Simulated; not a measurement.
# GaC3: a listed cell, distorted in several ways, part 2 of 2

Aim: see how energy, forces, stress and gap of GaC3 answer to moves of single atoms, further strains and shifts, swapped elements. Nothing is relaxed unless a step says so.

DFT PBE, scalar-relativistic, plane waves, PAW. Earlier steps stand in the parts before.

## 6. One element swapped, cell strained: Ga → Sc

Input file input.yaml:

```yaml
crystal:
  lattice:
    - [3.6990571766, 0.0, 0.0]
    - [0.0, 3.6990571766, 0.0]
    - [0.0, 0.0, 3.6990571766]
  atoms:
    - { symbol: Sc, position: [0.0, 0.0, 0.0] }
    - { symbol: C, position: [0.0, 0.5, 0.5] }
    - { symbol: C, position: [0.5, 0.0, 0.5] }
    - { symbol: C, position: [0.5, 0.5, 0.0] }
basis:
  ecutwfc: 420
kpoints:
  mp_grid: { grid: [12, 12, 12] }
hamiltonian:
  xc: pbe
scf:
  occupations: { method: gaussian, width: 0.1 }
output:
  forces: true
  stress: true
  eigenvalues: true
  write_density: true
  write_potential: true
  elf: true
  volumetric_format: npy
```

Launch:

```bash
dft run input.yaml --threads 1 --pin off --max-ram 1331MiB --backend cpu --events-out ev --progress --plain --runs-dir out
```

Output, shortened:

```text
Warning: RAYON_NUM_THREADS=1 ignored (pool sized by the plan → 1); use --threads N
[...]
Pseudopotentials: kind: paw
Pseudopotential: Sc, paw, valence charge 11, recommended cutoff 420 eV (normal), Sc.paw
Pseudopotential: C, paw, valence charge 4, recommended cutoff 420 eV (normal), C.paw
Functional definition: PBE
[...]
Crystal: 4 atoms, lattice volume = 50.614 Å³
Basis set: ecut = 420 eV, 1021 PW (Γ), exchange–correlation on 50×50×50 points (8 copies of the dense FFT grid, shifted against one another)
Bands: 16, of which v1, the nominal top of the filled ones, is band 12 counted from 1 (11 counted from 0)
Symmetry: 48 space group operations
Space group: Pm-3m (ITA 221), of the structure as read, at distance tolerance 3.7e-5 Å
k-points: 84 of 1728
[...]
SCF iter   1: F=—  HF=-2879.282991 eV  |F-HF|=—  |Δ(HF+E_count)|=         —  Δρ=2.25e-3  dr2=1.96e-3  ethr=1.77e-3  ⟨swp⟩=3.9  Hψ=5537  notcnv=0
[...]
SCF iter   6: F=-2879.282156 eV  HF=-2879.282156 eV  |F-HF|=4.67e-10  |Δ(HF+E_count)|=   7.32e-8  Δρ=1.12e-6  dr2=2.86e-10  ethr=7.97e-11  ⟨swp⟩=4.9  Hψ=6960  notcnv=0
[...]
SCF converged after 6 iterations
Free energy (F): -2879.282156 eV
[...]
E sigma→0 (E₀):  -2879.276071 eV
Entropy (-TS):   -0.012169 eV (-3.042 meV/atom)
Fermi energy:    7.769219 eV
[...]
--- Forces (eV/Å), atoms counted from 1 ---
  atom   1  Sc    -0.00000000     0.00000000     0.00000000
  atom   2  C      0.00000000    -0.00000000     0.00000000
  atom   3  C      0.00000000    -0.00000000     0.00000000
  atom   4  C      0.00000000    -0.00000000    -0.00000000
[...]
--- Stress (GPa, compression-positive) ---
      -28.555747      -0.000000       0.000000
       -0.000000     -28.555747       0.000000
       -0.000000       0.000000     -28.555747
  P = ⅓ Tr σ = -28.5557 GPa (-285.557 kbar)
--- Band table (eV; the first three rows and the last of 84) ---
  k-point 0: bands = ["-41.6299", "-20.1873", "-20.1873", "-20.1873", "-4.9296", "0.7165", "0.7165", "4.8811", "4.8811", "4.8811", "8.8902", "8.8902", "8.8902", "10.2379", "10.2379", "10.3859"]
[...]
```

Run time: 9.6 s. Hardware: 1 thread of an x86-64 CPU, shared host; peak memory 0.36 GiB.

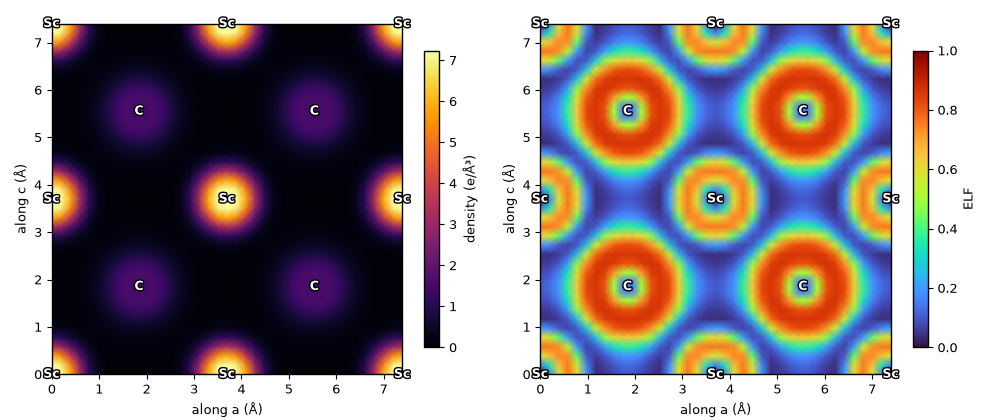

Density (left) and ELF (right) in a lattice plane of the grid's cell (edges 3.70 and 3.70 Å, at 0.000 of the third edge), which holds Sc and C. Only atoms in the plane are labelled. Both are smooth fields of the valence electrons: close to the nuclei they are not physical.

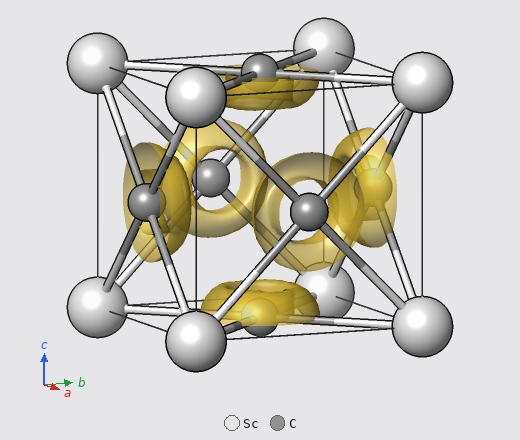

Surface of ELF = 0.81, drawn in one cell.

Outside the cores ELF peaks at 0.87 in the shell around C, 0.7 Å from C.

## 7. A run with other settings

input.yaml, as its differences from that of step 6:

```diff
@@ -17,10 +17,7 @@
 scf:
-  occupations: { method: gaussian, width: 0.1 }
+  occupations: { method: fixed }
+  max_iter: 80
 output:
   forces: true
+  eigenvalues: true
   stress: true
-  eigenvalues: true
-  write_density: true
-  write_potential: true
-  elf: true
-  volumetric_format: npy
```

Launch:

```bash
dft run input.yaml --threads 1 --pin off --max-ram 1331MiB --backend cpu --events-out ev --progress --plain --runs-dir out
```

Output:

```text
Error: inconsistent input (scf.occupations.method, magnetization): a σ = 0 step fill (method: fixed, or a smearing width below the step floor) cannot realise an odd electron count (23) without a locked total moment — the per-k integer fill puts the same N_el/2 bands in each spin channel; set magnetization.spin_polarized: true with magnetization.spin_locking.lock_magnetization: hard and an odd magnetization.initial_magnetization (the unpaired electron then fills one channel), or use a smearing method with a finite width, such as fermi_dirac
```

Run time: 0.14 s. Hardware: 1 thread, shared host; peak memory 0.08 GiB.

## 8. Why it ended so

The program refused the input before any cycle. Its message: «inconsistent input (scf.occupations.method, magnetization): a σ = 0 step fill (method: fixed, or a smearing width below the step floor) cannot realise an odd electron count (23) without a locked total moment ...»

In the input, scf.occupations.method is fixed. Fixed occupations fill the same number of bands at every k-point, which holds only for a system with a gap.

Remedy: set scf.occupations.method to gaussian.

## 9. One atom moved

Against the listed cell: atom 4 (C) moved by 0.15 Å.

Input file input.yaml:

```yaml
crystal:
  lattice:
    - [3.318948, 0.0, 0.0]
    - [0.0, 3.318948, 0.0]
    - [0.0, 0.0, 3.318948]
  atoms:
    - { symbol: Ga, position: [0.0, 0.0, 0.0] }
    - { symbol: C, position: [0.0, 0.5, 0.5] }
    - { symbol: C, position: [0.5, 0.0, 0.5] }
    - { symbol: C, position: [0.5, 0.5451950437, 0.0] }
basis:
  ecutwfc: 420
kpoints:
  mp_grid: { grid: [12, 12, 12] }
hamiltonian:
  xc: pbe
scf:
  occupations: { method: gaussian, width: 0.1 }
output:
  forces: true
  stress: true
  eigenvalues: true
  populations: true
```

Launch:

```bash
dft run input.yaml --threads 1 --pin off --max-ram 1331MiB --backend cpu --events-out ev --progress --plain --runs-dir out
```

Output, shortened:

```text
Warning: RAYON_NUM_THREADS=1 ignored (pool sized by the plan → 1); use --threads N
[...]
[... 4 set-up lines as earlier in the session ...]
[...]
Crystal: 4 atoms, lattice volume = 36.560 Å³
Basis set: ecut = 420 eV, 739 PW (Γ), exchange–correlation on 48×48×48 points (8 copies of the dense FFT grid, shifted against one another)
Bands: 17, of which v1, the nominal top of the filled ones, is band 13 counted from 1 (12 counted from 0)
Symmetry: 4 space group operations
Space group: Pmm2 (ITA 25), of the structure as read, at distance tolerance 3.3e-5 Å
k-points: 343 of 1728 (time reversal used)
[...]
E sigma→0 (E₀):  -4522.958207 eV
Entropy (-TS):   -0.008465 eV (-2.116 meV/atom)
Fermi energy:    11.332746 eV
[...]
--- Forces (eV/Å), atoms counted from 1 ---
  atom   1  Ga     0.00000000     0.49468293     0.00000000
  atom   2  C      0.00000000    -0.66108656     0.00000000
  atom   3  C      0.00000000    -0.47101539     0.00000000
  atom   4  C      0.00000000     0.63740666     0.00000000
[...]
--- Stress (GPa, compression-positive) ---
        4.159614       0.000000       0.000000
        0.000000       1.064202       0.000000
        0.000000       0.000000       1.507445
  P = ⅓ Tr σ = 2.2438 GPa (22.438 kbar)
--- Band table (eV; the first three rows and the last of 343) ---
  k-point 0: bands = ["-5.3869", "-3.9144", "-3.9008", "-3.7087", "-3.7007", "-3.6994", "4.7420", "5.0157", "5.8219", "5.8410", "6.1706", "11.0957", "12.4898", "12.5328", "12.6720", "15.0586", "15.1411"]
[...]
--- Löwdin populations: 4 sites ---
  site symbol       q [e]
     0     Ga     12.3597
     1      C      4.1856
     2      C      4.1764
     3      C      4.1857
  spilling = 0.003703 (of n_electrons = 25.000000)
```

Wall time 40 s (1 thread of an x86-64 CPU, shared host); peak memory 0.51 GiB.

Per atom:

| atom | Löwdin electrons |
| --- | --- |
| Ga1 | 12.36 |
| C2 | 4.19 |
| C3 | 4.18 |
| C4 | 4.19 |

## 10. Variant: mp_grid.shift [0.5, 0.5, 0.5]

input.yaml, as its differences from that of step 9:

```diff
@@ -13,3 +13,3 @@
 kpoints:
-  mp_grid: { grid: [12, 12, 12] }
+  mp_grid: { grid: [12, 12, 12], shift: [0.5, 0.5, 0.5] }
 hamiltonian:
@@ -20,4 +20,3 @@
   forces: true
+  eigenvalues: true
   stress: true
-  eigenvalues: true
-  populations: true
```

Launch:

```bash
dft run input.yaml --threads 1 --pin off --max-ram 1331MiB --backend cpu --events-out ev --progress --plain --runs-dir out
```

Output, shortened:

```text
Warning: RAYON_NUM_THREADS=1 ignored (pool sized by the plan → 1); use --threads N
[...]
[... 4 set-up lines as earlier in the session ...]
[...]
Crystal: 4 atoms, lattice volume = 36.560 Å³
Basis set: ecut = 420 eV, 739 PW (Γ), exchange–correlation on 48×48×48 points (8 copies of the dense FFT grid, shifted against one another)
Bands: 17, of which v1, the nominal top of the filled ones, is band 13 counted from 1 (12 counted from 0)
[... 2 set-up lines as earlier in the session ...]
k-points: 216 of 1728 (time reversal used)
[...]
SCF converged after 6 iterations
Free energy (F): -4522.951310 eV
[...]
E sigma→0 (E₀):  -4522.945552 eV
Entropy (-TS):   -0.011516 eV (-2.879 meV/atom)
Fermi energy:    11.326249 eV
[...]
--- Forces (eV/Å), atoms counted from 1 ---
  atom   1  Ga     0.00000000     0.48650940     0.00000000
  atom   2  C      0.00000000    -0.64375814     0.00000000
  atom   3  C      0.00000000    -0.50395557     0.00000000
  atom   4  C      0.00000000     0.66123034     0.00000000
[...]
--- Stress (GPa, compression-positive) ---
        4.103750       0.000000       0.000000
        0.000000       0.804797       0.000000
        0.000000       0.000000       1.493705
  P = ⅓ Tr σ = 2.1341 GPa (21.341 kbar)
--- Band table (eV; the first three rows and the last of 216) ---
  k-point 0: bands = ["-5.3226", "-3.9338", "-3.9200", "-3.7363", "-3.7280", "-3.7264", "4.2842", "4.6940", "5.7514", "6.2418", "6.6703", "11.2967", "12.3341", "12.4748", "12.6915", "14.8756", "15.0455"]
[...]
```

Wall time 18 s (1 thread of an x86-64 CPU, shared host); peak memory 0.44 GiB.

| run | ending | energy change | pressure (GPa) | gap (eV) | force (eV/Å) | cycles | time |
| --- | --- | --- | --- | --- | --- | --- | --- |
| step 9 | converged | 0 | 2.2 | 0.00 | 0.66 | 6 | 40 s |
| variant | converged | +2.8 meV/atom | 2.1 | 0.00 | 0.66 | 6 | 18 s |

Changing the k-point mesh moves the energy by +2.8 meV/atom. Sampling errors of the energy have no fixed sign. Cost: 18 s against 40 s.

## 11. Results

What follows sums up all 2 parts.

```
step                                         case  energy (meV/atom)  pressure (GPa)  largest force (eV/Å)  gap on the mesh (eV)
   2         a distortion that keeps the symmetry               +0.0            -0.4                  0.00                  0.00
   3                   a change within a subgroup             +53.4*           -13.8                  0.00                  0.00
   6  one element swapped, cell strained: Ga → Sc                n/a           -28.6                  0.00                  0.00
   9                               one atom moved              -11.1             2.2                  0.66                  0.00
```

Energies are counted from step 2, with the smearing taken to zero; a star marks another k mesh, which can shift energies by itself, so starred rows don't rank against the others. Other atoms or functionals have another zero of energy (n/a). A gap of 0.00 means none on the mesh at this level.

Among the distorted cells of the listed formula and level the largest force, 0.66 eV/Å, acts on C2 in step 9. The distorted cells of the listed formula and level show no gap on the mesh.
